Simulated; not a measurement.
# Relaxation around a Li vacancy in Li₂CdCl₄

A Li vacancy in Li₂CdCl₄, a crystal with space group Imma: charge state +1, in a supercell of 55 atoms whose total spin moment was set to 2 μB. The atoms were relaxed with PBEsol.

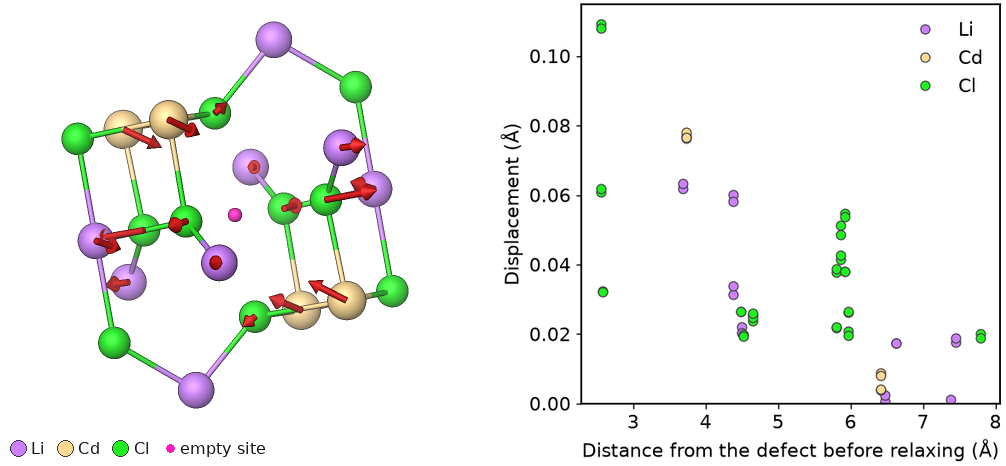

Left: the surroundings of the defect before relaxing, with arrows 14 times as long as the displacements. Right: how far each atom moves.

The nearest neighbours of the empty site are six Cl. Their distance from it grows from 2.56 to 2.62 Å on average. The largest displacement is 0.11 Å; beyond 5.3 Å, half the shortest distance between a defect and its periodic image, no atom moves by more than 0.06 Å.

Run time: 3.8 min on 4 threads of Arm Neoverse V1, shared host (relaxation of atoms, PBEsol, spin-polarised, Li15Cd8Cl32, 55 atoms, charge +1, k-mesh 1×1×1, cutoff 420 eV).
